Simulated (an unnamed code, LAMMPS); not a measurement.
# Structural relaxation of amorphous SiO2 (96 atoms)

Aim: bring amorphous SiO2 (96 atoms) to a nearby minimum of the energy and see what moves.

Calculated with the unnamed code; Kohn-Sham DFT, PBE, PAW (set soft_2), plane waves.

**What experiment says.** A silica glass plate was measured by high-energy x-ray diffraction at 20 K and the Si-O distance was taken from the first PDF peak (“Polyhedral units and network connectivity in calcium aluminosilicate glasses from high-energy x-ray diffraction”, 2000, arxiv:cond-mat/0007490): nearest Si–O distance 1.61 Å; number of O about Si 4. The nearest silicon-silicon distance in amorphous silica was obtained by fitting a symmetric peak to the measured radial distribution (as quoted in “New insights into the origin of the first sharp diffraction peak in amorphous silica from an analysis of chemical and radial ordering”, 2024, arxiv:2403.10632): nearest Si–Si distance 3.08 Å; nearest O–O distance 2.63 Å. The mean Si-O-Si angle was obtained by reanalysing earlier high-energy photon diffraction data in combination with published neutron diffraction data on silica glass (“Bond angle distribution in amorphous germania and silica”, 1996, arxiv:chem-ph/9603004): Si–O–Si angle 148.3 °.

### Step 1. The structure

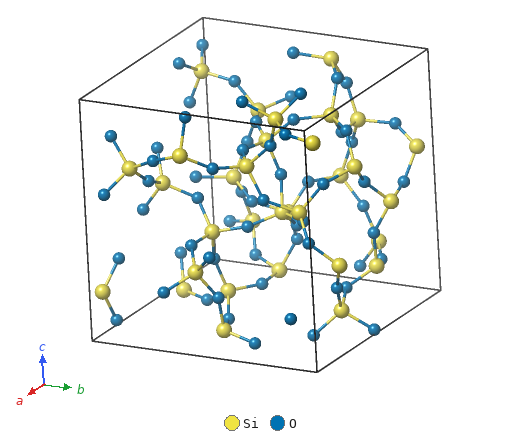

The cell as given, slightly off an axis (silicon yellow, oxygen blue). Bonds to atoms that aren't drawn are left out. Some periodic images of atoms are drawn too.

The cell holds 96 atoms: 32 Si and 64 O. Its edges and angles: a = 10.923 Å, b = 10.923 Å, c = 10.923 Å, α = 90.0°, β = 90.0°, γ = 90.0°. 96 atoms (32 Si, 64 O) placed at random at 2.45 g/cm³, melted at 5000 K for 10 ps at fixed volume with the Vashishta potential (Vashishta, Kalia, Rino and Ebbsjo, Phys. Rev. B 41, 12197 (1990)). Quenched from 5000 K to 300 K at 50 K/ps and fixed volume, held 5 ps, then minimised at fixed cell. The density is one point of a scan and needn't be that of the real material.

Before any run, some limits are plain. The quench rate of 50 K/ps is orders of magnitude faster than experiment, which tends to freeze in extra defects. The starting topology of bonds comes from the classical model. Only the Γ point is sampled in the main run, in a cell whose shortest periodic width is 11 Å.

### Step 2. The classical run that made the cell

A classical potential supplies the starting structure, since it reaches far longer times than DFT.

This step: classical MD, Vashishta potential (Vashishta, Kalia, Rino and Ebbsjo, Phys. Rev. B 41, 12197 (1990)) (LAMMPS 22 Jul 2025 - Update 4).

File in.lmp:

```
# melt-quench of Si32O64
units metal
atom_style atomic
boundary p p p
region box block 0 10.9227 0 10.9227 0 10.9227
create_box 2 box
mass 1 28.0850   # Si
mass 2 15.9990   # O
create_atoms 1 random 32 4106 NULL overlap 1.4 maxtry 2000
create_atoms 2 random 64 4113 NULL overlap 1.4 maxtry 2000
pair_style vashishta/table 100000 0.2
pair_coeff * * SiO.1990.vashishta Si O
neigh_modify delay 0 every 1 check yes
thermo_style custom step time temp pe press density
thermo_modify norm yes
timestep 0.001
thermo 100
min_style cg
minimize 1e-4 1e-4 200 2000
reset_timestep 0
velocity all create 5000 4107 mom yes dist gaussian
fix lim all nve/limit 0.05
fix lan all langevin 5000 5000 0.1 4108 zero yes
thermo 500
run 1000 post no
unfix lim
unfix lan
thermo 1666
fix md all nvt temp 5000 5000 0.1
run 10000 post no
unfix md
thermo 9400
fix md all nvt temp 5000 300 0.1
run 94000 post no
unfix md
thermo 2500
fix md all nvt temp 300 300 0.1
run 5000 post no
unfix md
thermo 100
min_style cg
minimize 0 1e-3 2000 20000
write_dump all custom glass.dump id type xs ys zs modify sort id
```

Launch:

```bash
lmp -in in.lmp -log none -nocite
```

Numbers of over 12 decimals in the logs are rounded to 6 here.

The program printed:

```text
LAMMPS (22 Jul 2025 - Update 4)
Created orthogonal box = (0 0 0) to (10.9227 10.9227 10.9227)
Created 32 atoms
Created 64 atoms
   Step          Time           Temp          PotEng         Press         Density
         0   0              0              8.2948404      2865476        2.4499692
       100   0.1            0             -8.6841785     -15348.942      2.4499692
       119   0.119          0             -8.7268786     -23399.954      2.4499692
Minimization stats:
  Stopping criterion = energy tolerance
  Energy initial, next-to-last, final =
      8.29484038626412  -8.72620826255416  -8.72687864038321
  Force two-norm initial, final = 1143.7337 2.0281194
  Iterations, force evaluations = 119 174
   Step          Time           Temp          PotEng         Press         Density
         0   0              5000          -8.7268786      26925.457      2.4499692
       500   0.5            3804.477      -8.0734428      22406.517      2.4499692
      1000   1              4361.8017     -8.0290845      13163.718      2.4499692
   Step          Time           Temp          PotEng         Press         Density
      1000   1              4361.8017     -8.0290845      13163.718      2.4499692
      1666   1.666          4590.1908     -7.9711582      16235.426      2.4499692
      3332   3.332          4565.6692     -7.8664926      84418.358      2.4499692
      4998   4.998          4330.2899     -8.0155466      29320.076      2.4499692
      6664   6.664          3756.5377     -7.9028004      114208.14      2.4499692
      8330   8.33           5246.896      -8.0401933      93618.117      2.4499692
[... 2 lines left out ...]
   Step          Time           Temp          PotEng         Press         Density
[... 12 lines left out ...]
   Step          Time           Temp          PotEng         Press         Density
[... 1 line left out ...]
    107500   107.5          329.7168      -8.9647712     -44569.595      2.4499692
    110000   110            337.07509     -8.9728322     -38897.206      2.4499692
   Step          Time           Temp          PotEng         Press         Density
    110000   110            337.07509     -8.9728322     -38897.206      2.4499692
    110100   110.1          337.07509     -9.0061131     -42094.033      2.4499692
Minimization stats:
  Stopping criterion = force tolerance
  Energy initial, next-to-last, final =
     -8.97283220220158  -9.00611307262926  -9.00611307261376
  Force two-norm initial, final = 14.559334 0.00097541948
  Iterations, force evaluations = 100 200
```

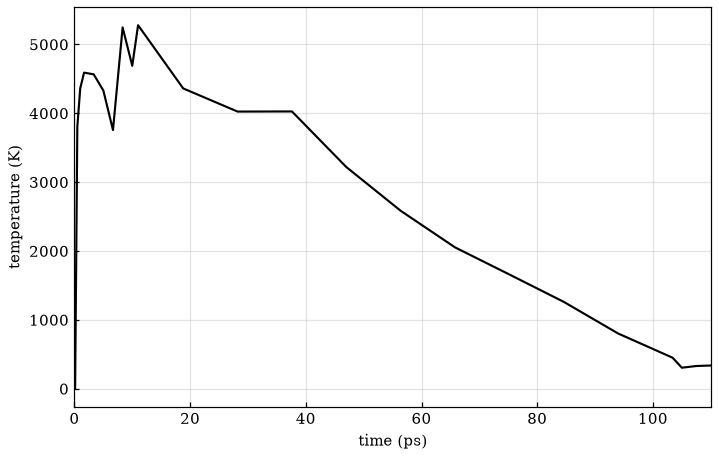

Temperature against time.

### Step 3. Single point at the start

A single point comes first, to see the forces before anything moves.

File input.yaml:

```yaml
crystal:
  lattice:
    - [10.9227, 0.0, 0.0]
    - [0.0, 10.9227, 0.0]
    - [0.0, 0.0, 10.9227]
  atoms:
    - { symbol: Si, position: [0.7074, 0.56484, 0.69804] }
    - { symbol: Si, position: [0.47947, 0.58454, 0.43272] }
    - { symbol: Si, position: [0.25921, 0.48574, 0.34576] }
    - { symbol: Si, position: [0.43367, 0.50365, 0.70332] }
    - { symbol: Si, position: [0.18824, 0.33356, 0.72228] }
    - { symbol: Si, position: [0.40363, 0.08148, 0.02011] }
    - { symbol: Si, position: [0.74659, 0.72846, 0.92613] }
    - { symbol: Si, position: [0.2916, 0.96629, 0.4635] }
    - { symbol: Si, position: [0.86433, 0.40092, 0.29022] }
    - { symbol: Si, position: [0.50975, 0.34037, 0.08613] }
    - { symbol: Si, position: [0.05557, 0.76668, 0.19232] }
    - { symbol: Si, position: [0.24109, 0.23801, 0.45192] }
    - { symbol: Si, position: [0.6581, 0.76231, 0.51463] }
    - { symbol: Si, position: [0.55592, 0.87, 0.089] }
    - { symbol: Si, position: [0.91781, 0.38977, 0.78927] }
    - { symbol: Si, position: [0.60626, 0.33883, 0.36248] }
    - { symbol: Si, position: [0.89555, 0.97511, 0.9105] }
    - { symbol: Si, position: [0.17199, 0.07993, 0.8469] }
    - { symbol: Si, position: [0.85214, 0.12377, 0.68004] }
    - { symbol: Si, position: [0.12307, 0.6351, 0.95371] }
    - { symbol: Si, position: [0.07421, 0.97055, 0.61794] }
    - { symbol: Si, position: [0.70018, 0.95408, 0.33414] }
    - { symbol: Si, position: [0.23478, 0.41692, 0.08766] }
    - { symbol: Si, position: [0.31392, 0.89885, 0.19483] }
    - { symbol: Si, position: [0.59992, 0.12451, 0.53493] }
    - { symbol: Si, position: [0.02789, 0.59498, 0.43209] }
    - { symbol: Si, position: [0.082, 0.22252, 0.21601] }
    - { symbol: Si, position: [0.77218, 0.46319, 0.0276] }
    - { symbol: Si, position: [0.47782, 0.91758, 0.66381] }
    - { symbol: Si, position: [0.32226, 0.73548, 0.80093] }
    - { symbol: Si, position: [0.90943, 0.00687, 0.17413] }
    - { symbol: Si, position: [0.0676, 0.70915, 0.69248] }
    - { symbol: O, position: [0.96577, 0.06837, 0.60323] }
    - { symbol: O, position: [0.75422, 0.3262, 0.35485] }
    - { symbol: O, position: [0.06219, 0.41158, 0.74769] }
    - { symbol: O, position: [0.8505, 0.02922, 0.0404] }
    - { symbol: O, position: [0.63075, 0.40508, 0.01942] }
    - { symbol: O, position: [0.8268, 0.03367, 0.79437] }
    - { symbol: O, position: [0.17686, 0.28059, 0.11477] }
    - { symbol: O, position: [0.40564, 0.61459, 0.79534] }
    - { symbol: O, position: [0.18006, 0.84456, 0.17044] }
    - { symbol: O, position: [0.36728, 0.5823, 0.3407] }
    - { symbol: O, position: [0.23969, 0.72485, 0.92417] }
    - { symbol: O, position: [0.5598, 0.25481, 0.47627] }
    - { symbol: O, position: [0.29872, 0.05339, 0.91862] }
    - { symbol: O, position: [0.70425, 0.6753, 0.79583] }
    - { symbol: O, position: [0.21736, 0.71951, 0.69368] }
    - { symbol: O, position: [0.42308, 0.82063, 0.13273] }
    - { symbol: O, position: [0.6298, 0.78106, 0.99972] }
    - { symbol: O, position: [0.88988, 0.25249, 0.74128] }
    - { symbol: O, position: [0.78664, 0.6065, 0.99669] }
    - { symbol: O, position: [0.17337, 0.22622, 0.82479] }
    - { symbol: O, position: [0.3734, 0.89828, 0.56314] }
    - { symbol: O, position: [0.74173, 0.84492, 0.426] }
    - { symbol: O, position: [0.0204, 0.84816, 0.67894] }
    - { symbol: O, position: [0.71577, 0.63812, 0.56957] }
    - { symbol: O, position: [0.04168, 0.65209, 0.82855] }
    - { symbol: O, position: [0.81414, 0.03286, 0.28343] }
    - { symbol: O, position: [0.94421, 0.86324, 0.18427] }
    - { symbol: O, position: [0.33061, 0.90386, 0.33843] }
    - { symbol: O, position: [0.58261, 0.48138, 0.712] }
    - { symbol: O, position: [0.52211, 0.9926, 0.0138] }
    - { symbol: O, position: [0.17486, 0.49672, 0.97805] }
    - { symbol: O, position: [0.05112, 0.67424, 0.07652] }
    - { symbol: O, position: [0.54754, 0.3066, 0.22762] }
    - { symbol: O, position: [0.17551, 0.02178, 0.71214] }
    - { symbol: O, position: [0.46212, 0.2172, 0.01674] }
    - { symbol: O, position: [0.18498, 0.27568, 0.5846] }
    - { symbol: O, position: [0.19862, 0.4832, 0.21357] }
    - { symbol: O, position: [0.73607, 0.13939, 0.59131] }
    - { symbol: O, position: [0.60716, 0.03481, 0.41604] }
    - { symbol: O, position: [0.51825, 0.06137, 0.64424] }
    - { symbol: O, position: [0.9231, 0.50062, 0.38382] }
    - { symbol: O, position: [0.63379, 0.89941, 0.21234] }
    - { symbol: O, position: [0.41305, 0.85193, 0.78192] }
    - { symbol: O, position: [0.30984, 0.35361, 0.39016] }
    - { symbol: O, position: [0.54536, 0.71387, 0.43424] }
    - { symbol: O, position: [0.38444, 0.42189, 0.08288] }
    [... 12 atom lines left out ...]
    - { symbol: O, position: [0.41936, 0.5527, 0.56475] }
    - { symbol: O, position: [0.31704, 0.11239, 0.46327] }
    - { symbol: O, position: [0.80266, 0.46294, 0.17214] }
    - { symbol: O, position: [0.33606, 0.03822, 0.14546] }
    - { symbol: O, position: [0.57503, 0.47987, 0.39196] }
    - { symbol: O, position: [0.60026, 0.84371, 0.62404] }
kpoints:
  mp_grid: { grid: [1, 1, 1] }
hamiltonian:
  xc: pbe
scf:
  occupations: { method: fermi_dirac, width: 0.025 }
output:
  forces: true
```

Launch:

```bash
dft run input.yaml --threads 4 --pin off --max-ram 8192MiB --backend cpu --events-out ev --progress --plain --runs-dir out
```

The program printed:

```text
Engine: dft, aarch64-unknown-linux-gnu
Pseudopotentials: kind: paw
Pseudopotential: Si, paw, valence charge 4, recommended cutoff 420 eV (normal), Si.paw
Pseudopotential: O, paw, valence charge 6, recommended cutoff 420 eV (normal), O.paw
Functional definition: PBE
  parameter kappa = 0.804
  parameter beta = 0.066725
  exchange = pbe_x(kappa = kappa, mu = beta*pi^2/3)
  correlation = pbe_c(beta = beta)
Crystal: 96 atoms, lattice volume = 1303.137 Å³
Basis set: ecut = 420 eV, 25533 PW (Γ), exchange–correlation on 150×150×150 points (8 copies of the dense FFT grid, shifted against one another)
Bands: 352, of which v1, the nominal top of the filled ones, is band 256 counted from 1 (255 counted from 0)
Symmetry: 1 space group operations
Space group: P1 (ITA 1), of the structure as read, at distance tolerance 1.1e-4 Å
k-points: 1
Non-local potential: Si, projectors of the file, l = 0: 2, l = 1: 2, l = 2: 2
Non-local potential: O, projectors of the file, l = 0: 2, l = 1: 2, l = 2: 1
PAW form: soft (Blöchl's): semilocal exchange-correlation on the pseudo side does not see the compensation charge
PAW one-centre angular grid: Si, 110 points (default); XC on 64 Gauss nodes
PAW one-centre angular grid: O, 110 points (default); XC on 64 Gauss nodes
Initial density: superposition of atomic densities (neutral atoms: chi_scale 0, normalization atom), corrected by the library's trained network
Initial wavefunctions: pseudopotential atomic-orbital guess
Functional: x = pbe(κ = 0.804, μ = 0.219515), c = pbe(β = 0.066725)
SCF iter   1: F=—  HF=-56761.665248 eV  |F-HF|=—  |Δ(HF+E_count)|=         —  Δρ=1.87e-3  dr2=5.00e-2  ethr=1.77e-3  ⟨swp⟩=7.0  Hψ=1704  notcnv=0  defer=49
preconditioner: auto → Resta (q_TF=auto, 2.335 Å⁻¹)  ε∞=3.0  [insulator: Δε(μ)=5.237 eV  Ē_g=16.553 eV  σ=0.025 eV  W_gap=1.00  n_scr=256 (ndim 8)  ℏωp=23.3 eV  f_vac=0.182  D(μ)=0.00/eV (n_scr^D=0)  ε∞_Penn≈3.0]
SCF iter   2: F=—  HF=-56761.672877 eV  |F-HF|=—  |Δ(HF+E_count)|=   7.63e-3  Δρ=9.24e-4  dr2=1.11e-2  ethr=9.77e-6  ⟨swp⟩=2.0  Hψ=597  notcnv=0  defer=88
SCF iter   3: F=—  HF=-56761.675964 eV  |F-HF|=—  |Δ(HF+E_count)|=   3.09e-3  Δρ=3.76e-4  dr2=2.60e-3  ethr=2.17e-6  ⟨swp⟩=2.0  Hψ=465  notcnv=0  defer=33
automatic band count: iteration 3 solves 297 bands in place of 352: the levels show a gap, and the empty bands left out lie too high to hold charge; the band table lists the bands solved (type scf.n_extra_bands for more)
SCF iter   4: F=—  HF=-56761.675954 eV  |F-HF|=—  |Δ(HF+E_count)|=   9.78e-6  Δρ=1.10e-4  dr2=2.02e-4  ethr=5.08e-7  ⟨swp⟩=2.0  Hψ=457  notcnv=0  defer=33
SCF iter   5: F=—  HF=-56761.675956 eV  |F-HF|=—  |Δ(HF+E_count)|=   2.07e-6  Δρ=6.62e-5  dr2=4.47e-5  ethr=3.95e-8  ⟨swp⟩=2.0  Hψ=458  notcnv=0  defer=33
SCF iter   6: F=—  HF=-56761.673615 eV  |F-HF|=—  |Δ(HF+E_count)|=   2.34e-3  Δρ=1.83e-5  dr2=3.68e-6  ethr=8.74e-9  ⟨swp⟩=3.0  Hψ=552  notcnv=0  defer=33
SCF iter   7: F=—  HF=-56761.673616 eV  |F-HF|=—  |Δ(HF+E_count)|=   6.74e-7  Δρ=5.38e-6  dr2=4.11e-7  ethr=7.20e-10  ⟨swp⟩=2.0  Hψ=458  notcnv=0  defer=33
SCF iter   8: F=—  HF=-56761.673616 eV  |F-HF|=—  |Δ(HF+E_count)|=   1.94e-7  Δρ=4.33e-6  dr2=1.84e-7  ethr=1.95e-11  ⟨swp⟩=4.0  Hψ=1007  notcnv=0
SCF iter   9: F=-56761.673616 eV  HF=-56761.673616 eV  |F-HF|=1.45e-9  |Δ(HF+E_count)|=   3.98e-8  Δρ=7.71e-7  dr2=7.42e-9  ethr=1.95e-11  ⟨swp⟩=4.0  Hψ=1005  notcnv=0
SCF 1 converged in 9 iterations: F = -56761.673616 eV  dr2 = 7.42e-9
  greatest PAW one-centre occupation: 0.869 electrons in one spin orbital (limit 2), on the O atom at site 41 (counted from 0), in its partial waves of l = 0
SCF converged after 9 iterations
Free energy (F): -56761.673616 eV
Harris-Foulkes:  -56761.673616 eV  (|F-HF|=1.45e-9)
Internal energy: -56761.673616 eV  (E = F + TS)
E sigma→0 (E₀):  -56761.673616 eV
Fermi energy:    4.609005 eV
--- Per-component energies (eV) ---
  E_band       = -2528.834633
  E_kinetic    = 12884.616549
  E_local      = -36055.809144  (includes V_loc(G=0)·N_el)
  E_nonlocal   = 3844.790443
  E_hartree    = 13417.937341
  E_xc         = -6535.949000
  E_vxc        = -7586.860211  (∫ρ·V_xc dr)
  E_paw        = -26600.339692  (= ΣΔE_a)
  E_vpaw       = -2451.615060  (= ΣTr[D̂ρ^β])
  E_aug_tail   = 0.165232  (compensation charges beyond the density's cutoff)
  E_ewald      = -17717.085345
  E_smearing   = -0.000000  (= −TS)
  E_closure    = -0.000000  (closes the sum)
  Σ components = -56761.673616   (vs F -56761.673616, Δ=0.00e0)
--- Forces (eV/Å), atoms counted from 1 ---
  atom   1  Si    -0.42214020     0.10434473     0.54688664
  atom   2  Si     0.32868012    -0.82001974     0.86223104
  atom   3  Si    -0.18620413    -0.51118683     0.27922228
  atom   4  Si    -0.30858896     0.14403221    -0.39335232
  atom   5  Si     0.41556684    -0.34167895    -0.27077847
  atom   6  Si     0.10085590    -0.33184946     0.40287760
  atom   7  Si     0.06067894     0.02172565    -0.02040348
  atom   8  Si     0.12091633     0.12960914     0.20287580
  atom   9  Si     0.25927649    -0.03057839    -0.24649396
  atom  10  Si     0.61659159    -0.05844284     0.29079935
  atom  11  Si     0.32469479     0.25739346     0.60425225
  atom  12  Si    -0.68968798     0.15619578     0.05096004
  atom  13  Si    -0.57647141     0.06324223     0.47206029
  atom  14  Si    -0.00635127     0.44659743     0.59266654
[...]
atom  95  O      0.34959921    -0.02538933     0.04093598
  atom  96  O      0.35922144     0.03248545     0.62730501
  max |Σ_I F_I| component: 6.05e-5 eV/Å
```

It took 14 s on 4 threads of Arm Neoverse V1, shared host; peak memory 1.5 GiB; 50 s of CPU time.

The column dr2 measures how far the density is from self-consistency, as an energy; F and HF (Harris–Foulkes) agree once it is small.

Read from the output:

| Item | Value |
| --- | --- |
| free energy | -56761.6736 eV |
| free energy per atom | -591.2674 eV/atom |
| SCF cycles | 9 |
| r.m.s. force component | 0.455 eV/Å |
| longest force | 1.547 eV/Å |
| Fermi energy | 4.609 eV |

The r.m.s. force component of 0.45 eV/Å sets the starting point.

Length of the force by element:

| element | coordination | atoms | mean length of the force (eV/Å) | spread | least | most |
| --- | --- | --- | --- | --- | --- | --- |
| O | all | 64 | 0.704 | 0.374 | 0.148 | 1.55 |
| Si | all | 32 | 0.718 | 0.276 | 0.0676 | 1.31 |

(Continued in part 2 of 4.)

[Logs are printed without paths, hosts, clocks, repeated set-up lines and the standing remarks that a program may print on its own settings, such as how far it seeks lower states.]

[Hosts, paths, dates, database ids (printed as entryN), source tags and the programs' standing remarks are cut or masked in the printed files.]
